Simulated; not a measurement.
# A series of single points on LaBi

System: LaBi (2 atoms in the cell).
Method: Kohn-Sham DFT of a periodic cell, r2SCANh, built-in PAW, no spin polarisation.

The 7 runs differ only in the geometry, by an even scaling of the cell at fixed fractional positions. The structure derives from an entry of the Crystallography Open Database.

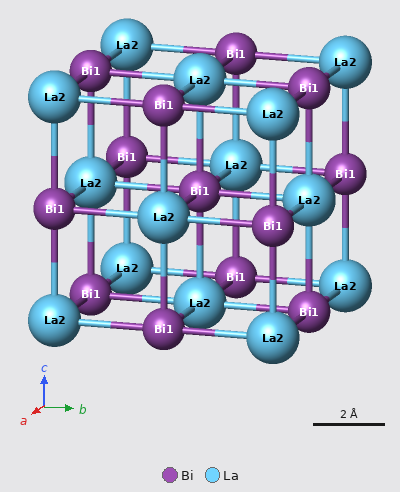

Figure 1. The structure of run 4 (ball-and-stick view of the cell 4 times as large as that of the calculation, set on its symmetry axes, seen slightly off an axis; atoms are numbered from 1 in the order of the input).

## Input of run 4
```yaml
crystal:
  lattice:
    - [0.0, 3.2825, 3.2825]
    - [3.2825, 0.0, 3.2825]
    - [3.2825, 3.2825, 0.0]
  atoms:
    - { symbol: Bi, position: [0.5, 0.5, 0.5] }
    - { symbol: La, position: [0.0, 0.0, 0.0] }
hamiltonian:
  xc: r2scanh
  pseudopotentials: { kind: paw }
kpoints:
  mp_grid: { grid: [4, 4, 4] }
scf:
  occupations: { method: fermi_dirac, width: 0.05 }
output:
  forces: true
  stress: true
  eigenvalues: true
```

Command:
```bash
dft run input.yaml --threads 2 --pin off --max-ram 5632MiB --backend cpu --events-out ev --progress --plain --runs-dir out
```

Lattice vectors (Å) and fractional positions of run 4:
```
   0.000000    3.282500    3.282500
   3.282500    0.000000    3.282500
   3.282500    3.282500    0.000000
Bi  0.500000  0.500000  0.500000
La  0.000000  0.000000  0.000000
```

Run 2 differs from it as follows:
```diff
-    - [0.0, 3.2825, 3.2825]
-    - [3.2825, 0.0, 3.2825]
-    - [3.2825, 3.2825, 0.0]
+    - [0.0, 3.2381364536, 3.2381364536]
+    - [3.2381364536, 0.0, 3.2381364536]
+    - [3.2381364536, 3.2381364536, 0.0]
```

## Results, with one run withheld

| run | volume per atom (Å³) | free energy per atom, from the lowest run given (meV) | pressure (GPa) |
| --- | --- | --- | --- |
| 1 | 33.246 | 66.95 | 6.64 |
| 2 | 33.954 | ? | ? |
| 3 | 34.661 | 22.36 | 3.57 |
| 4 | 35.368 | 9.57 | 2.25 |
| 5 | 36.076 | 2.32 | 1.07 |
| 6 | 36.783 | 0.00 | 0.00 |
| 7 | 37.490 | 2.18 | −0.97 |

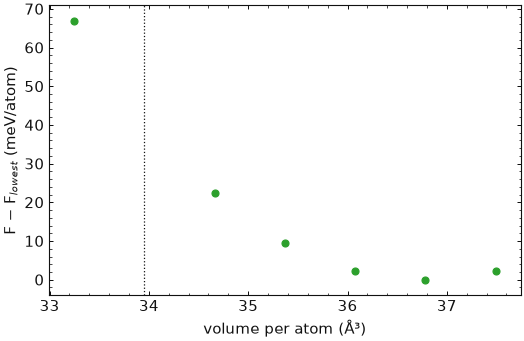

Figure 2. Free energy per atom of the runs given; the dotted line marks run 2.

Estimate the energy of run 2 from the others.

A cubic polynomial in V^(−2/3) (the Birch–Murnaghan form), fitted to the 6 runs given, misses them by at most 0.01 meV per atom. With x = V^(−2/3) − 0.09248 Å⁻², it reads F = 7.1206 + 6912.2 x + 1.6859e+06 x² + 3.3786e+06 x³ (meV per atom). At run 2 it gives 41.24 meV per atom, and the run itself gives 41.27. The slope of the fit gives a pressure −dF/dV of 5.02 GPa there, and the run prints 5.02 GPa. The fit has its minimum at 36.781 Å³ per atom, where V d²F/dV² gives 52.7 GPa: the bulk modulus at this level, since symmetry fixes the shape and the positions.

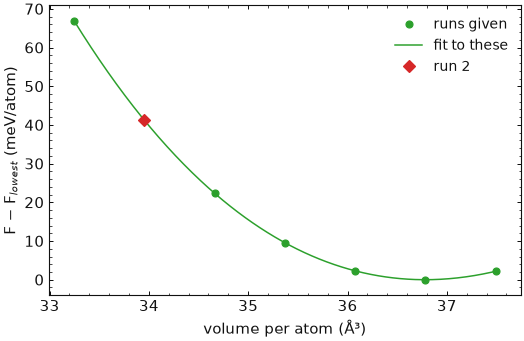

Figure 3. The fit and the withheld run.

## Output, shortened to warnings, some set-up lines, iterations and results (run 2)
```
Warning: output.stress: scf.convergence.dr2_threshold = 1e-7 eV (the SCF's general default) is looser than the 2e-10 eV advised for a printed stress (1e-10 eV for each atom of the cell: 2). What an SCF threshold leaves in a stress goes as its square root, and in the free energy as the threshold itself, and one threshold admits the most on a small cell: of the crystals measured, under no hybrid …
Warning: output.stress: scf.exx.energy_threshold = 1e-6 eV is looser than the 2e-8 eV advised for a stress under a hybrid functional (1e-8 eV for each atom of the cell: 2). Every SCF of the exchange loop can meet its threshold on dr2 while the loop round them stops early: no threshold on dr2 bounds what that leaves in the stress. Set scf.exx.energy_threshold to 2e-8 eV or tighter. The threshold …
Basis set: ecut = 500 eV, 1759 PW (Γ), exchange–correlation on 144×144×144 points (64 copies of the dense FFT grid, shifted against one another)
Symmetry: 48 space group operations
k-points: 8 of 64
Initial density: superposition of atomic densities (neutral atoms: chi_scale 0, normalization atom), corrected by the library's trained network
[...]
SCF iter   1: F=—  HF=-18678.193099 eV  |F-HF|=—  |Δ(HF+E_count)|=         —  Δρ=8.15e-3  dr2=9.51e-2  dr2_τ=6.58e-3  ethr=1.77e-3  ⟨swp⟩=6.9  Hψ=677  notcnv=0
SCF iter   2: F=—  HF=-18678.224425 eV  |F-HF|=—  |Δ(HF+E_count)|=   3.13e-2  Δρ=2.25e-3  dr2=4.08e-3  dr2_τ=1.26e-3  ethr=1.52e-5  ⟨swp⟩=5.9  Hψ=835  notcnv=0  defer=2
SCF iter   3: F=—  HF=-18678.224234 eV  |F-HF|=—  |Δ(HF+E_count)|=   1.91e-4  Δρ=1.20e-3  dr2=5.76e-4  dr2_τ=3.92e-5  ethr=1.52e-5  ⟨swp⟩=6.0  Hψ=420  notcnv=0
SCF iter   4: F=—  HF=-18678.224895 eV  |F-HF|=—  |Δ(HF+E_count)|=   6.61e-4  Δρ=2.11e-4  dr2=3.21e-5  dr2_τ=1.56e-6  ethr=2.21e-6  ⟨swp⟩=4.2  Hψ=334  notcnv=0
SCF iter   5: F=—  HF=-18678.224898 eV  |F-HF|=—  |Δ(HF+E_count)|=   3.08e-6  Δρ=7.39e-5  dr2=6.09e-6  dr2_τ=1.35e-7  ethr=1.23e-7  ⟨swp⟩=5.1  Hψ=377  notcnv=0
[... 10 lines ...]
SCF iter   7: F=-18677.283979 eV  HF=-18677.283979 eV  |F-HF|=8.73e-11  |Δ(HF+E_count)|=   9.89e-7  Δρ=3.91e-6  dr2=1.16e-8  dr2_τ=1.15e-9  ethr=8.06e-10  ⟨swp⟩=6.2  Hψ=508  …
SCF 2 converged in 7 iterations: F = -18677.283979 eV  dr2 = 1.16e-8
SCF iter   1: F=—  HF=-18677.283910 eV  |F-HF|=—  |Δ(HF+E_count)|=         —  Δρ=8.01e-6  dr2=7.93e-8  dr2_τ=3.09e-9  ethr=2.87e-8  ⟨swp⟩=9.5  Hψ=477  notcnv=0
SCF iter   2: F=-18677.283910 eV  HF=-18677.283910 eV  |F-HF|=1.42e-9  |Δ(HF+E_count)|=   1.02e-8  Δρ=2.64e-6  dr2=6.23e-9  dr2_τ=1.66e-10  ethr=2.81e-10  ⟨swp⟩=5.5  Hψ=384  …
SCF 3 converged in 2 iterations: F = -18677.283910 eV  dr2 = 6.23e-9
  Residual-converged pass: ⟨swp⟩=4.0  Hψ=400  notcnv=0  max |occ|·‖R‖ = 2.4e-6 eV (tolerance 2.4e-6 eV)  dr2=5.87e-9  dr2_τ=1.37e-10  dr2_onsite=3.05e-10  max |Δocc| = 3.5e-12
hybrid outer 2: dexx = +2.363e-8 eV, tail = 1.35e-8 eV, Δε = 5.84e-4 eV (about 7.70e-5 eV left of the loop's levels)
hybrid SCF converged: 2 outer / 9 inner (+8 warm-up), last move |dexx| = 2.36e-8 eV, tail = 1.35e-8 eV
Stability not checked: this state was not tested for a lower state beside it, because the functional holds exact exchange (a hybrid, or Hartree-Fock), whose exchange loop this test does not read (fock_operator; see scf.lower_state_search)
Free energy (F): -18677.283910 eV
Frozen-core exchange: fock
Harris-Foulkes:  -18677.283910 eV  (|F-HF|=1.42e-9)
Internal energy: -18677.283709 eV  (E = F + TS)
E sigma→0 (E₀):  -18677.283810 eV
Entropy (-TS):   -0.000201 eV (-0.100 meV/atom)
Fermi energy:    10.892059 eV
--- Per-component energies (eV) ---
  E_band       = -161.221229
  E_kinetic    = 496.915482
  E_local      = -1893.884468  (includes V_loc(G=0)·N_el)
  E_nonlocal   = 651.697483
  E_hartree    = 630.223669
  E_xc         = -249.234000
  E_vxc        = -287.501904  (∫ρ·V_xc dr)
  E_exx        = -27.092310  (= α·E_x^exact, valence–valence)
  E_paw        = -16123.350596  (= ΣΔE_a)
  E_vpaw       = -351.042217  (= ΣTr[D̂ρ^β])
  E_aug_tail   = -0.000296  (compensation charges beyond the density's cutoff)
  E_vtau       = 16.332499  (kinetic-family band-sum trace: ∫τ·v_τ [+ j·A + Jᵃ·Aᵃ] dr)
  E_ewald      = -2163.384556
  E_core_change = 0.825882  (= ΣΔE_core)
  E_smearing   = -0.000201  (= −TS)
  E_closure    = 0.000001  (closes the sum)
  Σ components = -18677.283910   (vs F -18677.283910, Δ=-3.64e-12)
--- Forces (eV/Å), atoms counted from 1 ---
  atom   1  Bi     0.00000000     0.00000000     0.00000000
  atom   2  La     0.00000000    -0.00000000     0.00000000
  max |Σ_I F_I| component: 9.70e-29 eV/Å
--- Stress (GPa, compression-positive) ---
        5.024120      -0.000000       0.000000
        0.000000       5.024120       0.000000
        0.000000       0.000000       5.024120
  P = ⅓ Tr σ = 5.0241 GPa (50.241 kbar)
```

The program warns: the exchange loop's threshold is looser than advised for the stress; the SCF threshold is looser than advised for the printed stress. Points of doubt noted for this run: state may lie high. Spin–orbit coupling is left out, which matters for Bi.

Time and hardware: 7 timed runs behind this (r2SCANh single point; inputs of 2 atoms) took 18 to 20 s of wall time each (median 18 s), on 2 threads of Intel Xeon Platinum 8581C (Emerald Rapids). The hosts were shared with other jobs. The program was a development build.
